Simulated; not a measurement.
# How the lattice of LiPb takes up heat

LiPb, cubic, space group Pm3̄m (No. 221); a = 3.514 Å. The phonons behind the curve were computed with PBEsol by density-functional perturbation theory on 4 × 4 × 4 wavevectors (a plane-wave cutoff of 1007 eV and 12 × 12 × 12 k-points), at the computed lattice constants.

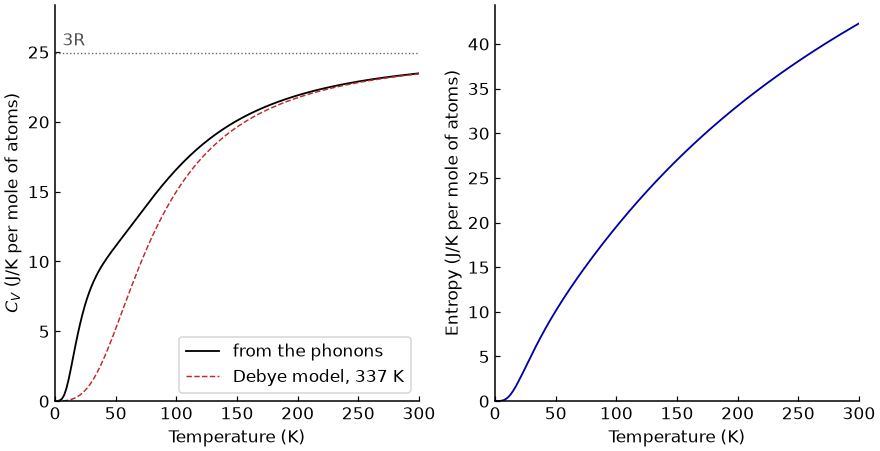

At 300 K the heat capacity is 23.5 J/K per mole of atoms, 94 % of the classical 3R = 24.9. Half of 3R is reached at 62 K and 90 % at 224 K. The highest phonon frequency is 273 cm⁻¹, which corresponds to 393 K: far below that temperature the stiffest modes are hardly excited. The dashed line is a Debye model with 337 K, taken from the second moment of the spectrum. It departs most near 36 K, where it is 7.0 J/K lower than the sum over the computed modes. The vibrational entropy at 300 K is 42.2 J/K per mole of atoms. All of this is harmonic, at constant volume.

Cost of the run (DFPT phonons, PBEsol, LiPb, 2 atoms, k-mesh 12×12×12, cutoff 1006.8 eV, q-mesh 4×4×4): 6.6 min of wall time on 4 threads of Arm Neoverse V2, shared host.
